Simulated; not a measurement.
# Band structure of BaZrO₃ by PBEsol, PBE and r²SCAN

BaZrO₃ (space group Pm3̄m, No. 221), a = 4.191 Å. The same cell and path were run with PBEsol, PBE and r²SCAN. Each set has its zero at its own valence-band top.

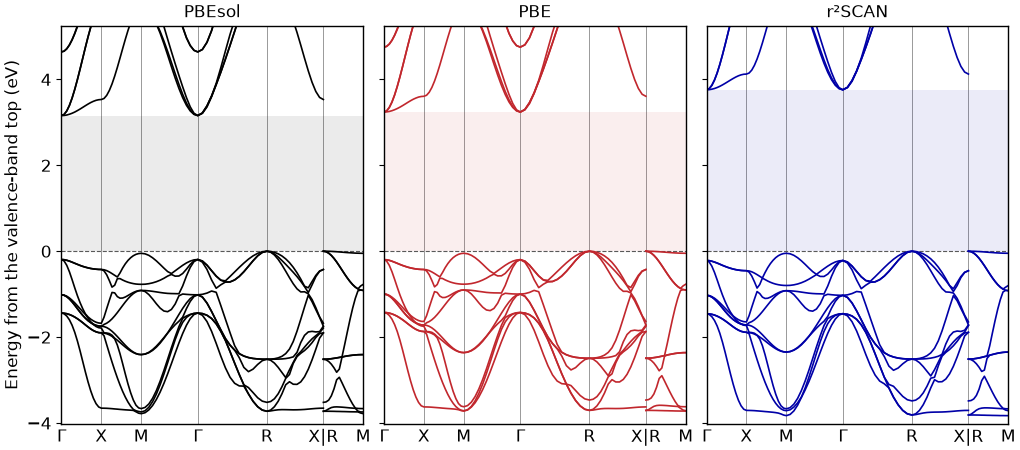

| functional | gap on the path (eV) | smallest vertical gap (eV) | valence top | conduction bottom |
| --- | --- | --- | --- | --- |
| PBEsol | 3.16 | 3.35 | R | Γ |
| PBE | 3.24 | 3.44 | R | Γ |
| r²SCAN | 3.76 | 3.97 | R | Γ |

r²SCAN gives the widest gap on this path, 3.76 eV, and PBEsol the narrowest, 3.16 eV: 0.60 eV apart. Both band edges stay at the same points. Spin–orbit coupling isn't included.

Values given without a source come from calculations.

Run times and hardware (SCF, bands and DOS, BaZrO3, 5 atoms, k-mesh 6×6×6, dense mesh 10×10×10), all on 2 threads of Arm Neoverse V2, shared host:

| level | cutoff | wall time |
| --- | --- | --- |
| PBE | 420 eV | 8.2 s |
| r2SCAN | 500 eV | 14 s |
| PBEsol | 420 eV | 7.9 s |
